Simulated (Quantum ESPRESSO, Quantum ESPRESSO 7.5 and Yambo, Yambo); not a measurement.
**CuCl (Nantokite): a self-consistent loop beyond G0W0, cycle by cycle**

Aim: iterate the self-energy on CuCl (Nantokite) and follow the gap from cycle to cycle.

Calculated with Quantum ESPRESSO 7.5 and Yambo 5.3.0; PBE and many-body steps on it, plane waves.

The database entry behind the starting cell differs from later determinations by our own check (0.1 to 0.3 % short, probably kX units), so it need not match the best structure at ambient conditions.

In doubt: a PseudoDojo file used here is known to give poor structures and forces, which bears on pressures, cells, forces and phonons.

**1. Set-up**

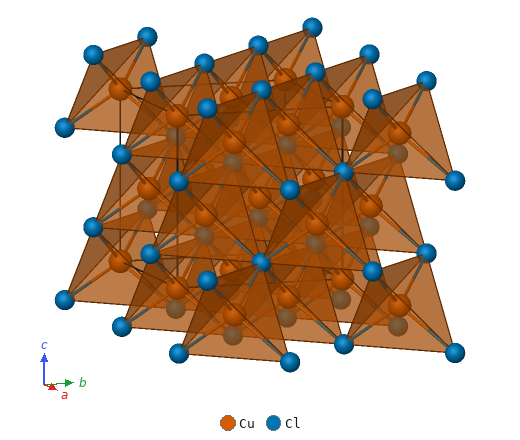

The starting structure, seen slightly off an axis (copper orange, chlorine blue). 2×1×1 cells are drawn. This picture shows the conventional cell, with its axes. Some periodic images of atoms are drawn too.

The cell and positions come from the Crystallography Open Database and are kept as given unless a step says otherwise.

**2. Empty states on the mesh, 4×4×4 mesh, 138 bands**

This step: Quantum ESPRESSO 7.5; DFT, PBE, plane waves, norm-conserving pseudopotentials.

The sums over transitions need many empty states on a uniform mesh; this step solves for them.

The input, pw.in:

```
&control
  calculation = 'nscf'
  prefix = 'x'
  outdir = 'o'
  pseudo_dir = 'pseudo'
/
&system
  ibrav = 0
  nat = 2
  ntyp = 2
  ecutwfc = 84.0
  nbnd = 138
  force_symmorphic = .true.
/
&electrons
  conv_thr = 1e-9
  electron_maxstep = 80
  diago_full_acc = .true.
  diago_thr_init = 5e-6
/
ATOMIC_SPECIES
  Cu 63.546 Cu.upf
  Cl 35.45 Cl.upf
CELL_PARAMETERS angstrom
  -0.0000000000 2.7028500000 2.7028500000
  2.7028500000 -0.0000000000 2.7028500000
  2.7028500000 2.7028500000 -0.0000000000
ATOMIC_POSITIONS crystal
  Cu 0.0000000000 0.0000000000 0.0000000000
  Cl 0.2500000000 0.2500000000 0.2500000000
K_POINTS automatic
  4 4 4 0 0 0
```

Command:

```sh
$ OMP_NUM_THREADS=1 mpirun -n 4 pw.x -nk 4 -in pw.in > pw.out
```

What it wrote:

```text
Program PWSCF v.7.5 starts

     This program is part of the open-source Quantum ESPRESSO suite
     for quantum simulation of materials; please cite
         "P. Giannozzi et al., J. Phys.:Condens. Matter 21 395502 (2009);
         "P. Giannozzi et al., J. Phys.:Condens. Matter 29 465901 (2017);
         "P. Giannozzi et al., J. Chem. Phys. 152 154105 (2020);
     in publications or presentations arising from this work. More details at

     Atomic positions and unit cell read from directory:
     o/x.save/

     Message from routine setup:
[...]
k =-0.3536-0.3536 0.3536 (  3444 PWs)   bands (ev):

[...]
75.4594  77.3422  78.2710  78.2710  78.3448  78.3448  79.1320  80.6857
     [... 6 further rows ...]
   117.2743 117.3411 117.3411 118.2787 118.2787 118.3164 121.3055 121.3055
   121.6478 122.9231

          k = 0.3536 0.0000 0.0000 (  3479 PWs)   bands (ev):

     [... further k-points ...]

     highest occupied, lowest unoccupied level (ev):     7.6222    8.1554

     XML data file, pseudopotentials, collected wavefunctions

=------------------------------------------------------------------------------=
   JOB DONE.
=------------------------------------------------------------------------------=
```

Run time: 9.2 s. Hardware: 4 MPI ranks of Arm Neoverse V1, shared host; peak memory 0.36 GiB; 37 s of CPU time.

Numbers from this step:

* gap: 0.5333 eV
* k of the valence top: 0, 0, 0
* k of the conduction bottom: 0, 0, 0
* least direct gap: 0.5333 eV
* k points computed: 8
* lowest point of the top converged band, above the valence top: 113.3635 eV

On this mesh the gap is 0.533 eV.

The density comes from a self-consistent run that is not shown.

**3. Conversion and set-up**

This step: Yambo 5.3.0; conversion and set-up on PBE, plane waves, norm-conserving pseudopotentials.

The states are converted to the many-body program's format and the q mesh is built.

Command:

```sh
$ (cd o/x.save; p2y > p2y.log; mv SAVE ../..); yambo > setup.log
```

What it wrote:

```text
 Yambo, version 5.3.0

 [02] CORE Variables Setup
 =========================

  [02.01] Unit cells
  ==================

  Cell kind             :  FCC
  Atoms in the cell     :  Cu  Cl
  number of Cu atoms    :  1
  number of Cl atoms    :  1

  List of atomic masses
  Mass of Cu    :  63.54600
  Mass of Cl    :  35.45000

  List of atomic coordinates    : [cc]
  Cu1       :  0.000000  0.000000  0.000000  order 1
  Cl1       :  2.553823  2.553823  2.553823  order 2

  Alat factors          :  5.107646  5.107646  5.107646 [a.u.]
  Direct lattice volume :  266.4971 [a.u.]
[...]
==========================================

 IBZ Q-points                                      :   8
 BZ  Q-points                                      :   64

 K/Q-points units:
 rlu = crystal or reduced units; cc = cartesian coordinates; iku = interal k-units

 Q [1]          [rlu]:  0.000000  0.000000  0.000000
 Q [2]          [rlu]: -0.90400E-17 -0.90400E-17  0.25000
 Q [3]          [rlu]:  0.18080E-16  0.18080E-16 -0.50000
[...]
Q [7]          [rlu]:  0.95323E-17 -0.50000     -0.50000
 Q [8]          [rlu]:  0.250000 -0.500000 -0.250000

  [03.01] X indexes
  =================

   [03.01.01] Sigma indexes
   ========================

 [06] Game Over & Game summary
```

**4. G0W0**

Now the one-shot GW correction: screening in the RPA, then the self-energy of the levels asked for.

This step: G0W0 on PBE, plane waves, norm-conserving pseudopotentials.

The input, gw1.in:

```
HF_and_locXC
gw0
dyson
ppa
em1d
rim_cut
RandQpts= 1000000
RandGvec= 1 RL
EXXRLvcs= 84 Ry
VXCRLvcs= 336 Ry
Chimod= "HARTREE"
% BndsRnXp
 1 | 138 |
%
NGsBlkXp= 15 Ry
% LongDrXp
 1 | 1 | 1 |
%
% GbndRnge
 1 | 138 |
%
DysSolver= "n"
ExtendOut
PPAPntXp= 27.21138 eV
% QPkrange
 1 | 1 | 12 | 15 |
%
```

Command:

```sh
$ OMP_NUM_THREADS=1 mpirun -n 4 yambo -F gw1.in -J gw1 -C gw1 > gw1.log
```

What it wrote:

```text
 Yambo, version 5.3.0

 [02] CORE Variables Setup
 =========================

  [... cell, symmetries and grids as in the set-up ...]

  [02.05] Energies & Occupations
  ==============================

  [X] === General ===
  [X] Electronic Temperature                        :  0.000000  0.000000 [eV K]
  [X] Bosonic    Temperature                        :  0.000000  0.000000 [eV K]
  [X] Finite Temperature mode                       : no
  [X] El. density                                   :  0.65838E+24 [cm-3]
  [X] Fermi Level                                   :  7.622151 [eV]

  [X] === Gaps and Widths ===
  [X] Conduction Band Min                           :  0.533284 [eV]
  [X] Valence Band Max                              :  0.000000 [eV]
  [X] Filled Bands                                  :  13
  [X] Empty Bands                                   :   14  138
  [X] Direct Gap                                    :  0.533284 [eV]
  [X] Direct Gap localized at k                     :  1
  [X] Indirect Gap                                  :  0.533284 [eV]
  [X] Indirect Gap between kpts                     :  1  1
  [X] Last valence band width                       :  1.105528 [eV]
  [X] 1st conduction band width                     :  4.500600 [eV]

 [03] Transferred momenta grid and indexing
 ==========================================

 IBZ Q-points                                      :   8
 BZ  Q-points                                      :   64

 K/Q-points units:
 rlu = crystal or reduced units; cc = cartesian coordinates; iku = interal k-units

 Q [1]          [rlu]:  0.000000  0.000000  0.000000
 Q [2]          [rlu]: -0.90400E-17 -0.90400E-17  0.25000
 Q [3]          [rlu]:  0.18080E-16  0.18080E-16 -0.50000
 Q [4]          [rlu]: -0.47661E-17  0.25000      0.25000
 Q [5]          [rlu]: -0.90400E-17  0.25000      0.50000
 Q [6]          [rlu]:  0.18080E-16  0.25000     -0.25000
 Q [7]          [rlu]:  0.95323E-17 -0.50000     -0.50000
 Q [8]          [rlu]:  0.250000 -0.500000 -0.250000

 [04] Coloumb potential Random Integration (RIM)
 ===============================================

  [04.01] RIM initialization
  ==========================

  * Diagonal components only detected *

  8 x (sBL volume)        :  0.116348 [a.u.]
  sBZ random points       :  1000000
  Points outside the sBZ  :   7996195
  RL volume               :  0.930780 [a.u.]
  Integrated volume       :  0.931223 [a.u.]

  [04.02] RIM integrals
  =====================

  Gamma point sphere radius             :  0.088553 [a.u.]
  Points outside the sphere             :   799659
  [Int_sBZ(q=0) 1/q^2]*(Vol_sBZ)^(-1/3) =:  7.764404
                                 should be <:  7.795600

  Summary of Coulomb integrals for non-metallic bands |Q|[au] RIM/Bare

  Q [1] 0.100000E-4 0.995998 * Q [2] 0.266336 1.064860
  Q [4] 0.307538 1.063731 * Q [6] 0.434925 1.026772
  Q [5] 0.509994 1.019350 * Q [3] 0.532672 1.017217
  Q [7] 0.615076 1.013507 * Q [8] 0.687676 1.010541

 [05] Dipoles
 ============

  [05.01] Setup: observables and procedures
  =========================================

 [06] Dynamic Dielectric Matrix (PPA)
 ====================================

 [WR./gw1//ndb.pp]---------------------------------------------------------------
  Brillouin Zone Q/K grids (IBZ/BZ)                :    8   64    8   64
  RL vectors                                       :   4279 [WF]
  Coulomb cutoff potential                         : none
  Electronic Temperature                           :  0.000000 [K]
  Bosonic    Temperature                           :  0.000000 [K]
  PPA    diel. fun.  energies                      : Perdew, Burke & Ernzerhof(X)+Perdew, Burke & Ernzerhof(C)
  wavefunctions                                    : Perdew, Burke & Ernzerhof(X)+Perdew, Burke & Ernzerhof(C)
  Global Gauge                                     : length
  X matrix size                                    :  283
  X band range                                     :    1  138
  X e/h energy range                               : -1.000000 -1.000000 [eV]
  X Time ordering                                  : R
  X Hxc Kernel                                     : HARTREE
  X Drude frequency                                :  0.000000  0.000000
  X poles                                          :  100.0000 [o/o]
  RL vectors in the sum                            :   4279
  [r,Vnl] included                                 : yes
  Field direction                                  :  0.577350E-5  0.577350E-5  0.577350E-5
  BZ energy Double Grid                            : no
  BZ energy DbGd points                            : 0
  BZ Q point size factor                           : -1.000000
  X Optical Averaged directions                    : none

 [07] Local Exchange-Correlation + Non-Local Fock
 ================================================

 [VXC] Plane waves :  27725
 [EXS] Plane waves :   3527

 QP @ state[ 1 ] K range:  1  1
 QP @ state[ 1 ] b range:  12  15

 [xc] Functional : Perdew, Burke & Ernzerhof(X)+Perdew, Burke & Ernzerhof(C)
 [xc] LIBXC used to calculate xc functional
  PP Number of Atomic Species                      :  2
  NLCC RL compoments                               :  27725
  PP Number of Atomic Species                      :  2
  NLCC RL compoments                               :  27725

 [xc] E_xc :  -20.64911 [Ha]
      E_xc :  -41.29822 [Ry]

  Local XC kind (lXC) : Perdew, Burke & Ernzerhof(X)+Perdew, Burke & Ernzerhof(C)
  Non-Local XC kind (nlXC) : Hartree-Fock

  Corrections @ K [1] :  [eV]
 <12|nlXC|12> = -35.76027  0.38540E-17 <12|lXC|12> = -28.89121 -0.18882E-15
 <13|nlXC|13> = -35.76023 -0.57642E-17 <13|lXC|13> = -28.89122  0.94408E-16
 <14|nlXC|14> = -5.950917 -0.16936E-18 <14|lXC|14> = -10.29704  0.18882E-15
 <15|nlXC|15> = -6.008280  0.75123E-18 <15|lXC|15> = -11.24837 -0.47204E-16

 [08] Dyson equation: Newton solver
 ==================================

  [08.01] G0W0 (W PPA)
  ====================

  [  GW  ] Bands range     :    1  138
  [GW/PPA] G damping       :  0.100000 [eV]

  QP @ state[ 1 ] K range:  1  1
  QP @ state[ 1 ] b range:  12  15

   Sc/G bands                                       :    1  138
   Sc/G damping                                     :  0.100000 ev
   Sc bands terminator                              : no
   Sx RL components                                 :   3527

   QP @ state[ 1 ] K range                          :  1  1
   QP @ state[ 1 ] b range                          :  12  15
   GF energies kind                                 : Perdew, Burke & Ernzerhof(X)+Perdew, Burke & Ernzerhof(C)
   GF WF`s kind                                     : Perdew, Burke & Ernzerhof(X)+Perdew, Burke & Ernzerhof(C)
   Xs energies kind                                 : Perdew, Burke & Ernzerhof(X)+Perdew, Burke & Ernzerhof(C)
   Xs WF`s kind                                     : Perdew, Burke & Ernzerhof(X)+Perdew, Burke & Ernzerhof(C)

 [11] Game Over & Game summary
```

Numbers from this step:

| Item | Value |
| --- | --- |
| G0W0 gap on the points computed | 1.132 eV |
| starting gap on the mesh | 0.5333 eV |
| k of the valence top | 0, 0, 0 |
| k of the conduction bottom | 0, 0, 0 |
| least direct G0W0 gap on the computed points | 1.132 eV |
| Z at the valence top | 0.7445 |
| Z at the conduction bottom | 0.8155 |

The gap on the mesh goes from 0.53 eV to 1.13 eV, a correction of +0.60 eV.

**5. evGW0, cycle 1**

This step: evGW0 on PBE, plane waves, norm-conserving pseudopotentials.

gw3.in, as its differences from gw1.in of step 4:

```diff
@@ -25,3 +25,4 @@
 % QPkrange
- 1 | 1 | 12 | 15 |
+ 1 | 8 | 7 | 17 |
 %
+GfnQPdb= "E < ./gw2/ndb.QP"
```

Command:

```sh
$ OMP_NUM_THREADS=1 mpirun -n 4 yambo -F gw3.in -J gw3,gw1_W -C gw3 > gw3.log
```

What it wrote:

```text
 Yambo, version 5.3.0

 [02] CORE Variables Setup
 =========================

  [... cell, symmetries and grids as in the set-up ...]

  [02.05] Energies & Occupations
  ==============================

  [X] === General ===
  [X] Electronic Temperature                        :  0.000000  0.000000 [eV K]
  [X] Bosonic    Temperature                        :  0.000000  0.000000 [eV K]
  [X] Finite Temperature mode                       : no
  [X] El. density                                   :  0.65838E+24 [cm-3]
  [X] Fermi Level                                   :  7.622151 [eV]

  [X] === Gaps and Widths ===
  [X] Conduction Band Min                           :  0.533284 [eV]
  [X] Valence Band Max                              :  0.000000 [eV]
  [X] Filled Bands                                  :  13
  [X] Empty Bands                                   :   14  138
  [X] Direct Gap                                    :  0.533284 [eV]
  [X] Direct Gap localized at k                     :  1
  [X] Indirect Gap                                  :  0.533284 [eV]
  [X] Indirect Gap between kpts                     :  1  1
  [X] Last valence band width                       :  1.105528 [eV]
  [X] 1st conduction band width                     :  4.500600 [eV]

 [03] Transferred momenta grid and indexing
 ==========================================

 IBZ Q-points                                      :   8
 BZ  Q-points                                      :   64

 K/Q-points units:
 rlu = crystal or reduced units; cc = cartesian coordinates; iku = interal k-units

 Q [1]          [rlu]:  0.000000  0.000000  0.000000
 Q [2]          [rlu]: -0.90400E-17 -0.90400E-17  0.25000
 Q [3]          [rlu]:  0.18080E-16  0.18080E-16 -0.50000
[...]
[G+QP] Indirect Gap                               :  1.131903 [eV]
  [G+QP] Indirect Gap between kpts                  :  1  1
  [G+QP] Last valence band width                    :  1.175621 [eV]
  [G+QP] 1st conduction band width                  :  4.683663 [eV]

  [coarse-grid] Minimum Bare Gap        [ev]:  0.533284
  [coarse-grid] Minimum Gap Correction  [ev]:  0.598619

  Eqp @ K [1]
  -125.8966  -77.6330  -77.6330  -77.6330  -19.2754   -5.5506   -5.4728   -5.4729
   -1.57883     -1.57872    -0.288890E-3 -0.791347E-4   0.00000      1.13190      7.65236      7.65240
    7.65233  12.48317  12.48317  13.84157  15.74213  15.74213  15.74213  18.50494
[...]
Eqp @ K [2]
[...]
Eqp @ K [3]
[...]
Eqp @ K [4]
[...]
Eqp @ K [5]
[...]
[... 2 further k-points ...]
  Eqp @ K [8]
[...]
8.54590  12.37536  14.32418  14.72466  14.98783  17.68290  20.63002  21.45891
   22.00953  23.60037  24.76516  25.02144  26.35497  30.37944  31.03081  31.17068

 [07] Dipoles
 ============

  [07.01] Setup: observables and procedures
  =========================================

 [08] Dynamic Dielectric Matrix (PPA)
 ====================================

   Sc/G bands                                       :    1  138
   Sc/G damping                                     :  0.100000 ev
   Sc bands terminator                              : no
   Sx RL components                                 :   3527

   QP @ state[ 1 ] K range                          :   1   8
   QP @ state[ 1 ] b range                          :   7  17
   GF energies kind                                 : Perdew, Burke & Ernzerhof(X)+Perdew, Burke & Ernzerhof(C)+ E < ./gw2/ndb.QP + @E Fit
   GF WF`s kind                                     : Perdew, Burke & Ernzerhof(X)+Perdew, Burke & Ernzerhof(C)
   Xs energies kind                                 : Perdew, Burke & Ernzerhof(X)+Perdew, Burke & Ernzerhof(C)
   Xs WF`s kind                                     : Perdew, Burke & Ernzerhof(X)+Perdew, Burke & Ernzerhof(C)

 [13] Game Over & Game summary
```

This step gave:

* quasiparticle gap on the mesh: 1.247 eV
* gap of the density functional on the mesh: 0.5333 eV
* k of the valence top: 0, 0, 0
* k of the conduction bottom: 0, 0, 0
* least direct quasiparticle gap on the computed points: 1.247 eV
* Z at the valence top: 0.7469
* Z at the conduction bottom: 0.8243

Against G0W0 in Yambo (4×4×4 mesh, 138 bands, screening to 204.1 eV, Godby-Needs plasmon pole), the gap moves by +0.115 eV.

The program's own table gives 1.352 eV, which is too large where the input levels are shifted: this version takes Σc at the unshifted level E₀, yet steps from the shifted one. The value above is the Newton step from E₀, E₀ + Z(Σc + Σx − Vxc), rebuilt from the printed columns.

**6. evGW0, cycle 2**

The corrected levels of the last cycle go back in.

gw4.in, as its differences from gw3.in of step 5:

```diff
@@ -27,2 +27,2 @@
 %
-GfnQPdb= "E < ./gw2/ndb.QP"
+GfnQPdb= "E < ./gw3_fix/ndb.QP"
```

Command:

```sh
$ OMP_NUM_THREADS=1 mpirun -n 4 yambo -F gw4.in -J gw4,gw1_W -C gw4 > gw4.log
```

What it wrote:

```text
 Yambo, version 5.3.0

 [02] CORE Variables Setup
 =========================

  [... cell, symmetries and grids as in the set-up ...]

  [02.05] Energies & Occupations
  ==============================

  [X] === General ===
  [X] Electronic Temperature                        :  0.000000  0.000000 [eV K]
  [X] Bosonic    Temperature                        :  0.000000  0.000000 [eV K]
  [X] Finite Temperature mode                       : no
  [X] El. density                                   :  0.65838E+24 [cm-3]
[...]
Sx RL components                                 :   3527

   QP @ state[ 1 ] K range                          :   1   8
   QP @ state[ 1 ] b range                          :   7  17
   GF energies kind                                 : Perdew, Burke & Ernzerhof(X)+Perdew, Burke & Ernzerhof(C)+ E < ./gw2/ndb.QP + @E Fit+ E < ./gw3_fix/
   GF WF`s kind                                     : Perdew, Burke & Ernzerhof(X)+Perdew, Burke & Ernzerhof(C)
   Xs energies kind                                 : Perdew, Burke & Ernzerhof(X)+Perdew, Burke & Ernzerhof(C)
   Xs WF`s kind                                     : Perdew, Burke & Ernzerhof(X)+Perdew, Burke & Ernzerhof(C)

 [13] Game Over & Game summary
```

This step gave:

```yaml
quasiparticle_gap_on_the_mesh: 1.267 eV
gap_of_the_density_functional_on_the_mesh: 0.5333 eV
k_of_the_valence_top: 0, 0, 0
k_of_the_conduction_bottom: 0, 0, 0
least_direct_quasiparticle_gap_on_the_computed_points: 1.267 eV
```

Against the cycle before, the gap moves by +0.021 eV.

The program's own table gives 1.392 eV, which is too large where the input levels are shifted: this version takes Σc at the unshifted level E₀, yet steps from the shifted one. The value above is the Newton step from E₀, E₀ + Z(Σc + Σx − Vxc), rebuilt from the printed columns.

[end of part 1 of 2]

[Paths, hosts, dates, memory and timing lines, banners, echoed tables and standing remarks are left out of the program output.]

[Logs are printed without paths, hosts, clocks, repeated set-up lines and the standing remarks that a program may print on its own settings, such as how far it seeks lower states.]

[Runs of the session that timed out or met a known fault of the program may be left out.]

[Hosts, paths, dates, database ids (printed as entryN), source tags and the programs' standing remarks are cut or masked in the printed files.]
